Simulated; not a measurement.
**Geometry relaxation of C (part 1 of 2)**

The run: geometry relaxation of C (Fd-3m, 2 atoms in the cell). Method and program: DFT, PBE, dispersion d3bj, plane waves, PAW, no spin polarisation.

The structure derives from an entry of the Crystallography Open Database. Figures and captions count atoms from 1; the log counts them from 0 in places.

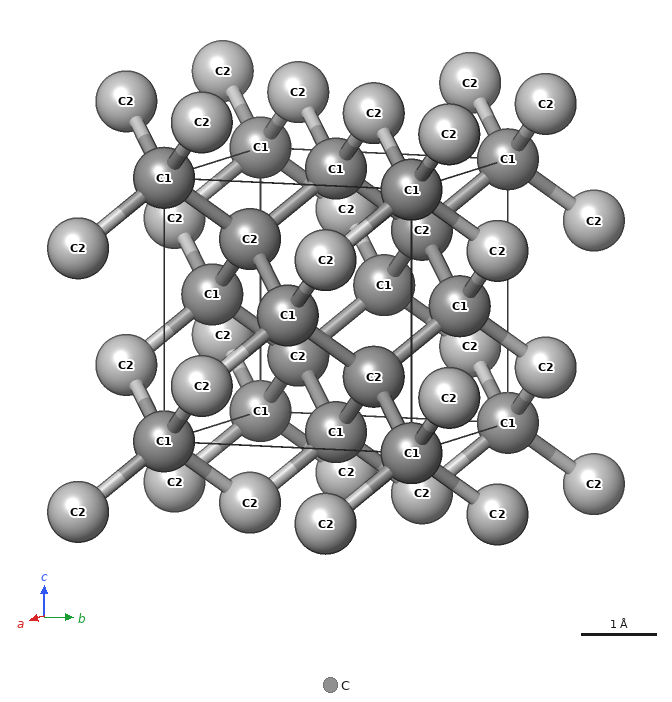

Fig. 1: The starting structure (ball-and-stick view of the cell 4 times as large as that of the calculation, set on its symmetry axes, seen slightly off an axis; neighbours outside the cell are drawn fainter; atoms are numbered from 1 in the order of the input). Near neighbours in the crystal (not all of them lie inside the picture): C has 4 C at 1.55 Å.

### Input
```yaml
crystal:
  lattice:
    - [0.0, 1.7857368639, 1.7857368639]
    - [1.7857368639, 0.0, 1.7857368639]
    - [1.7857368639, 1.7857368639, 0.0]
  atoms:
    - { symbol: C, position: [0.0, 0.0, 0.0] }
    - { symbol: C, position: [0.25, 0.25, 0.25] }
  symmetry: { detect: false }
basis:
  ecutwfc: 420
kpoints:
  mp_grid: { grid: [12, 12, 12] }
hamiltonian:
  xc: pbe
  dispersion: d3bj
scf:
  occupations: { method: gaussian, width: 0.02 }
  eigensolver: { kind: davidson }
output:
  forces: true
  eigenvalues: true
  stress: true
relax:
  adjacent_minimum: "off"
  f_tol: 0.005
  max_steps: 50
  cell: { stress_tol: 0.05 }
```

Run on 1 thread of Intel Xeon (Granite Rapids), 32 GiB of memory available, shared host.

Launched with:
```bash
dft run input.yaml --threads 1 --pin off --max-ram 2560MiB --backend cpu --events-out ev --progress --plain --runs-dir out
```

### Log
```
the start keeps a symmetry that the run doesn't impose, so 2 atoms are moved at random by 1.00e-2 Å, to let the relaxation leave a saddle point. relax.escape_saddle: false keeps them in place
Engine: dft, x86_64-unknown-linux-gnu
Pseudopotentials: kind: paw
Pseudopotential: C, paw, valence charge 4, recommended cutoff 420 eV (normal), C.paw
Functional definition: PBE
  parameter kappa = 0.804
  parameter beta = 0.06672455060314922
  exchange = pbe_x(kappa = kappa, mu = beta*pi^2/3)
  correlation = pbe_c(beta = beta)
Crystal: 2 atoms, lattice volume = 11.389 Å³
Basis set: ecut = 420 eV, 229 PW (Γ), exchange–correlation on 36×36×36 points (8 copies of the dense FFT grid, shifted against one another)
Bands: 8, of which v1, the nominal top of the filled ones, is band 4 counted from 1 (3 counted from 0)
Symmetry: 1 space group operations
k-points: 868 of 1728 (time reversal used)
Non-local potential: C, projectors of the file, l = 0: 2, l = 1: 2, l = 2: 1
PAW form: soft (Blöchl's): semilocal exchange-correlation on the pseudo side does not see the compensation charge
PAW one-centre angular grid: C, 110 points (default); XC on 64 Gauss nodes
Initial density: superposition of atomic densities (neutral atoms: chi_scale 0, normalization atom), corrected by the library's trained network
Initial wavefunctions: pseudopotential atomic-orbital guess
Functional: x = pbe(κ = 0.804, μ = 0.2195149727645171), c = pbe(β = 0.06672455060314922)
SCF iter   1: F=—  HF=-501.989623 eV  |F-HF|=—  |Δ(HF+E_count)|=         —  Δρ=1.86e-3  dr2=1.29e-4  ethr=1.77e-3  ⟨swp⟩=5.1  Hψ=30405  notcnv=0
preconditioner: auto → none  [insulator: Δε(μ)=3.845 eV  Ē_g=19.573 eV  σ=0.020 eV  W_gap=1.00  n_scr=0 (ndim 8)  ℏωp=31.1 eV  f_vac=0.000  D(μ)=0.00/eV (n_scr^D=0)  ε∞_Penn≈3.5]
SCF iter   2: F=—  HF=-501.989755 eV  |F-HF|=—  |Δ(HF+E_count)|=   1.32e-4  Δρ=8.86e-4  dr2=2.38e-5  ethr=1.61e-6  ⟨swp⟩=2.4  Hψ=13822  notcnv=0  defer=24
iter 3 solved again at ethr=1.78e-9 eV; its pass at ethr=2.98e-7 eV (dr2=1.42e-7 eV) is discarded
SCF iter   3: F=—  HF=-501.989807 eV  |F-HF|=—  |Δ(HF+E_count)|=   5.18e-5  Δρ=8.04e-5  dr2=1.47e-7  ethr=1.78e-9  ⟨swp⟩=2.9  Hψ=25030  notcnv=0
iter 4 did not close the SCF: its close was put off for the readings that it lacked (scf_convergence_deferred on its scf_iter line)
SCF iter   4: F=-501.989807 eV  HF=-501.989807 eV  |F-HF|=7.15e-10  |Δ(HF+E_count)|=   4.63e-7  Δρ=4.78e-6  dr2=9.74e-10  ethr=1.78e-9  ⟨swp⟩=3.0  Hψ=13570  notcnv=0
iter 5 did not close the SCF: its close was put off for the readings that it lacked (scf_convergence_deferred on its scf_iter line)
SCF iter   5: F=-501.989807 eV  HF=-501.989807 eV  |F-HF|=9.96e-11  |Δ(HF+E_count)|=  7.69e-10  Δρ=8.20e-7  dr2=1.86e-11  ethr=1.22e-11  ⟨swp⟩=2.7  Hψ=11394  notcnv=0
SCF iter   6: F=-501.989807 eV  HF=-501.989807 eV  |F-HF|=1.14e-13  |Δ(HF+E_count)|=  1.10e-10  Δρ=4.22e-8  dr2=1.22e-13  ethr=1.00e-12  ⟨swp⟩=3.0  Hψ=12286  notcnv=0
SCF 1 converged in 6 iterations: F = -501.989807 eV  dr2 = 1.22e-13
  greatest PAW one-centre occupation: 0.643 electrons in one spin orbital (limit 2), on the C atom at site 0 (counted from 0), in its partial waves of l = 0
relax step   1: F+E_penalty+E_count = -501.98980741 eV  Δ(F+E_penalty+E_count) = +0.000e0 eV  max|allowed force component| = 6.819e-1 eV/Å  Δτ_max = 0.0000 Å  P = -5.162 GPa  Ω = 11.389 Å³  (6 SCF iters, dr2 threshold 1.00e-7 eV, accepted)
Crystal: 2 atoms, lattice volume = 11.308 Å³
Initial density: handed on by an earlier stage of this run
Initial wavefunctions: those handed on with the density
iter 1 solved again at ethr=5.36e-6 eV; its pass at ethr=1.00e-1 eV (dr2=4.29e-4 eV) is discarded
SCF iter   1: F=—  HF=-501.997063 eV  |F-HF|=—  |Δ(HF+E_count)|=         —  Δρ=2.59e-3  dr2=4.35e-4  ethr=5.36e-6  ⟨swp⟩=4.7  Hψ=38396  notcnv=0
preconditioner: auto → none  [insulator: Δε(μ)=4.097 eV  Ē_g=19.676 eV  σ=0.020 eV  W_gap=1.00  n_scr=0 (ndim 8)  ℏωp=31.2 eV  f_vac=0.000  D(μ)=0.00/eV (n_scr^D=0)  ε∞_Penn≈3.5]
SCF iter   2: F=—  HF=-501.996968 eV  |F-HF|=—  |Δ(HF+E_count)|=   9.51e-5  Δρ=1.14e-3  dr2=7.83e-5  ethr=5.36e-6  ⟨swp⟩=2.0  Hψ=10416  notcnv=0
iter 3 solved again at ethr=3.28e-9 eV; its pass at ethr=9.79e-7 eV (dr2=2.63e-7 eV) is discarded
SCF iter   3: F=—  HF=-501.996959 eV  |F-HF|=—  |Δ(HF+E_count)|=   9.45e-6  Δρ=8.93e-5  dr2=2.77e-7  ethr=3.28e-9  ⟨swp⟩=3.0  Hψ=25708  notcnv=0
iter 4 did not close the SCF: its close was put off for the readings that it lacked (scf_convergence_deferred on its scf_iter line)
SCF iter   4: F=-501.996959 eV  HF=-501.996959 eV  |F-HF|=2.12e-9  |Δ(HF+E_count)|=   3.11e-7  Δρ=8.10e-6  dr2=4.90e-9  ethr=3.28e-9  ⟨swp⟩=3.0  Hψ=13090  notcnv=0
iter 5 did not close the SCF: its close was put off for the readings that it lacked (scf_convergence_deferred on its scf_iter line)
SCF iter   5: F=-501.996959 eV  HF=-501.996959 eV  |F-HF|=1.06e-10  |Δ(HF+E_count)|=   1.41e-9  Δρ=1.07e-6  dr2=5.80e-11  ethr=6.12e-11  ⟨swp⟩=2.8  Hψ=11556  notcnv=0
SCF iter   6: F=-501.996959 eV  HF=-501.996959 eV  |F-HF|=1.25e-12  |Δ(HF+E_count)|=  1.19e-10  Δρ=1.30e-7  dr2=7.18e-13  ethr=1.00e-12  ⟨swp⟩=3.0  Hψ=13383  notcnv=0
SCF 2 converged in 6 iterations: F = -501.996959 eV  dr2 = 7.18e-13
  greatest PAW one-centre occupation: 0.644 electrons in one spin orbital (limit 2), on the C atom at site 0 (counted from 0), in its partial waves of l = 0
relax step   2: F+E_penalty+E_count = -501.99695910 eV  Δ(F+E_penalty+E_count) = -7.152e-3 eV  max|allowed force component| = 1.975e-1 eV/Å  Δτ_max = 0.0074 Å  P = -2.108 GPa  Ω = 11.308 Å³  energy of the carried Pulay correction = +5.262e-4 eV  (6 SCF iters, dr2 threshold 2.00e-7 eV, accepted)
Crystal: 2 atoms, lattice volume = 11.237 Å³
iter 1 solved again at ethr=6.04e-6 eV; its pass at ethr=1.00e-1 eV (dr2=4.83e-4 eV) is discarded
SCF iter   1: F=—  HF=-502.000291 eV  |F-HF|=—  |Δ(HF+E_count)|=         —  Δρ=2.96e-3  dr2=5.92e-4  ethr=6.04e-6  ⟨swp⟩=4.6  Hψ=38086  notcnv=0
preconditioner: auto → none  [insulator: Δε(μ)=4.187 eV  Ē_g=19.768 eV  σ=0.020 eV  W_gap=1.00  n_scr=0 (ndim 8)  ℏωp=31.3 eV  f_vac=0.000  D(μ)=0.00/eV (n_scr^D=0)  ε∞_Penn≈3.5]
SCF iter   2: F=—  HF=-502.000110 eV  |F-HF|=—  |Δ(HF+E_count)|=   1.81e-4  Δρ=1.24e-3  dr2=9.37e-5  ethr=6.04e-6  ⟨swp⟩=2.0  Hψ=10416  notcnv=0
iter 3 solved again at ethr=7.40e-9 eV; its pass at ethr=1.17e-6 eV (dr2=5.92e-7 eV) is discarded
SCF iter   3: F=—  HF=-502.000091 eV  |F-HF|=—  |Δ(HF+E_count)|=   1.95e-5  Δρ=1.10e-4  dr2=6.26e-7  ethr=7.40e-9  ⟨swp⟩=3.0  Hψ=27560  notcnv=0
iter 4 did not close the SCF: its close was put off for the readings that it lacked (scf_convergence_deferred on its scf_iter line)
SCF iter   4: F=-502.000091 eV  HF=-502.000091 eV  |F-HF|=1.25e-8  |Δ(HF+E_count)|=   2.83e-7  Δρ=1.87e-5  dr2=2.29e-8  ethr=7.40e-9  ⟨swp⟩=3.0  Hψ=11869  notcnv=0
iter 5 did not close the SCF: its close was put off for the readings that it lacked (scf_convergence_deferred on its scf_iter line)
SCF iter   5: F=-502.000091 eV  HF=-502.000091 eV  |F-HF|=4.97e-11  |Δ(HF+E_count)|=   9.09e-9  Δρ=5.70e-6  dr2=1.59e-9  ethr=2.86e-10  ⟨swp⟩=2.0  Hψ=10430  notcnv=0
SCF iter   6: F=-502.000091 eV  HF=-502.000091 eV  |F-HF|=7.39e-12  |Δ(HF+E_count)|=  2.56e-10  Δρ=5.76e-7  dr2=2.11e-11  ethr=1.99e-11  ⟨swp⟩=3.0  Hψ=12933  notcnv=0
SCF 3 converged in 6 iterations: F = -502.000091 eV  dr2 = 2.11e-11
  Residual-converged pass: ⟨swp⟩=1.6  Hψ=7736  notcnv=0  max |occ|·‖R‖ = 9.4e-6 eV (tolerance 9.4e-6 eV)  dr2=2.16e-11  dr2_onsite=2.48e-13  max |Δocc| = 0.0e0
  greatest PAW one-centre occupation: 0.645 electrons in one spin orbital (limit 2), on the C atom at site 0 (counted from 0), in its partial waves of l = 0
relax step   3: F+E_penalty+E_count = -502.00009091 eV  Δ(F+E_penalty+E_count) = -3.132e-3 eV  max|allowed force component| = 3.574e-2 eV/Å  Δτ_max = 0.0019 Å  P = +0.662 GPa  Ω = 11.237 Å³  energy of the carried Pulay correction = +9.964e-4 eV  (6 SCF iters, dr2 threshold 2.00e-7 eV, accepted)
Crystal: 2 atoms, lattice volume = 11.253 Å³
iter 1 solved again at ethr=5.80e-7 eV; its pass at ethr=1.00e-1 eV (dr2=4.64e-5 eV) is discarded
SCF iter   1: F=—  HF=-502.000054 eV  |F-HF|=—  |Δ(HF+E_count)|=         —  Δρ=4.88e-4  dr2=1.89e-5  ethr=5.80e-7  ⟨swp⟩=4.6  Hψ=31739  notcnv=0
preconditioner: auto → none  [insulator: Δε(μ)=4.176 eV  Ē_g=19.748 eV  σ=0.020 eV  W_gap=1.00  n_scr=0 (ndim 8)  ℏωp=31.3 eV  f_vac=0.000  D(μ)=0.00/eV (n_scr^D=0)  ε∞_Penn≈3.5]
SCF iter   2: F=—  HF=-502.000049 eV  |F-HF|=—  |Δ(HF+E_count)|=   5.21e-6  Δρ=2.03e-4  dr2=3.21e-6  ethr=2.37e-7  ⟨swp⟩=2.0  Hψ=10416  notcnv=0
iter 3 solved again at ethr=1.63e-10 eV; its pass at ethr=4.01e-8 eV (dr2=1.31e-8 eV) is discarded
iter 3 did not close the SCF: its close was put off for the readings that it lacked (scf_convergence_deferred on its scf_iter line)
SCF iter   3: F=-502.000048 eV  HF=-502.000048 eV  |F-HF|=8.13e-9  |Δ(HF+E_count)|=   7.27e-7  Δρ=1.59e-5  dr2=1.42e-8  ethr=1.63e-10  ⟨swp⟩=3.0  Hψ=24304  notcnv=0
iter 4 did not close the SCF: its close was put off for the readings that it lacked (scf_convergence_deferred on its scf_iter line)
SCF iter   4: F=-502.000048 eV  HF=-502.000048 eV  |F-HF|=2.98e-10  |Δ(HF+E_count)|=   1.03e-8  Δρ=2.95e-6  dr2=6.01e-10  ethr=1.63e-10  ⟨swp⟩=3.0  Hψ=13177  notcnv=0
iter 5 did not close the SCF: its close was put off for the readings that it lacked (scf_convergence_deferred on its scf_iter line)
SCF iter   5: F=-502.000048 eV  HF=-502.000048 eV  |F-HF|=1.23e-11  |Δ(HF+E_count)|=  2.15e-10  Δρ=6.10e-7  dr2=1.82e-11  ethr=7.51e-12  ⟨swp⟩=2.1  Hψ=10519  notcnv=0
SCF iter   6: F=-502.000048 eV  HF=-502.000048 eV  |F-HF|=2.27e-13  |Δ(HF+E_count)|=  1.64e-11  Δρ=4.32e-8  dr2=8.33e-14  ethr=1.00e-12  ⟨swp⟩=2.0  Hψ=10416  notcnv=0
SCF 4 converged in 6 iterations: F = -502.000048 eV  dr2 = 8.33e-14
  greatest PAW one-centre occupation: 0.645 electrons in one spin orbital (limit 2), on the C atom at site 1 (counted from 0), in its partial waves of l = 0
relax step   4: F+E_penalty+E_count = -502.00004815 eV  Δ(F+E_penalty+E_count) = +4.276e-5 eV  max|allowed force component| = 1.073e-4 eV/Å  Δτ_max = 0.0005 Å  P = +0.012 GPa  Ω = 11.253 Å³  energy of the carried Pulay correction = +8.901e-4 eV  (6 SCF iters, dr2 threshold 2.00e-7 eV, accepted)
Initial wavefunctions: pseudopotential atomic-orbital guess (no wavefunctions were taken with the density)
iter 1 solved again at ethr=4.93e-8 eV; its pass at ethr=1.00e-1 eV (dr2=3.95e-6 eV) is discarded
SCF iter   1: F=—  HF=-501.999188 eV  |F-HF|=—  |Δ(HF+E_count)|=         —  Δρ=1.07e-4  dr2=1.82e-7  ethr=4.93e-8  ⟨swp⟩=7.4  Hψ=57323  notcnv=0
preconditioner: auto → none  [insulator: Δε(μ)=4.179 eV  Ē_g=19.748 eV  σ=0.020 eV  W_gap=1.00  n_scr=0 (ndim 8)  ℏωp=31.3 eV  f_vac=0.000  D(μ)=0.00/eV (n_scr^D=0)  ε∞_Penn≈3.5]
SCF iter   2: F=—  HF=-501.999189 eV  |F-HF|=—  |Δ(HF+E_count)|=   6.02e-7  Δρ=5.33e-5  dr2=4.16e-8  ethr=2.27e-9  ⟨swp⟩=2.0  Hψ=10416  notcnv=0
iter 3 solved again at ethr=2.04e-12 eV; its pass at ethr=5.20e-10 eV (dr2=1.63e-10 eV) is discarded
SCF iter   3: F=—  HF=-501.999189 eV  |F-HF|=—  |Δ(HF+E_count)|=   9.02e-8  Δρ=2.74e-6  dr2=1.64e-10  ethr=2.04e-12  ⟨swp⟩=2.6  Hψ=24170  notcnv=0
iter 4 did not close the SCF: its close was put off for the readings that it lacked (scf_convergence_deferred on its scf_iter line)
SCF iter   4: F=-501.999189 eV  HF=-501.999189 eV  |F-HF|=1.14e-13  |Δ(HF+E_count)|=  2.69e-10  Δρ=7.31e-8  dr2=3.88e-13  ethr=2.04e-12  ⟨swp⟩=3.0  Hψ=12103  notcnv=0
iter 5 did not close the SCF: its close was put off for the readings that it lacked (scf_convergence_deferred on its scf_iter line)
SCF iter   5: F=-501.999189 eV  HF=-501.999189 eV  |F-HF|=5.68e-14  |Δ(HF+E_count)|=  5.68e-14  Δρ=1.91e-8  dr2=9.23e-15  ethr=1.00e-12  ⟨swp⟩=2.0  Hψ=10416  notcnv=0
iter 6 did not close the SCF: its close was put off for the readings that it lacked (scf_convergence_deferred on its scf_iter line)
SCF iter   6: F=-501.999189 eV  HF=-501.999189 eV  |F-HF|=1.71e-13  |Δ(HF+E_count)|=  2.27e-13  Δρ=2.70e-9  dr2=3.64e-16  ethr=1.00e-12  ⟨swp⟩=2.0  Hψ=10416  notcnv=0
iter 7 did not close the SCF: its close was put off for the readings that it lacked (scf_convergence_deferred on its scf_iter line)
SCF iter   7: F=-501.999189 eV  HF=-501.999189 eV  |F-HF|=1.71e-13  |Δ(HF+E_count)|=  3.41e-13  Δρ=2.32e-10  dr2=1.51e-18  ethr=1.00e-12  ⟨swp⟩=2.0  Hψ=10416  notcnv=0
SCF iter   8: F=-501.999189 eV  HF=-501.999189 eV  |F-HF|=1.14e-13  |Δ(HF+E_count)|=  2.27e-13  Δρ=1.39e-10  dr2=9.61e-19  ethr=1.00e-12  ⟨swp⟩=2.0  Hψ=10416  notcnv=0
SCF 5 converged in 8 iterations: F = -501.999189 eV  dr2 = 9.61e-19
  Residual-converged pass: ⟨swp⟩=1.8  Hψ=8152  notcnv=0  max |occ|·‖R‖ = 1.0e-8 eV (tolerance 1.0e-8 eV)  dr2=8.99e-19  dr2_onsite=4.67e-20  max |Δocc| = 0.0e0
```
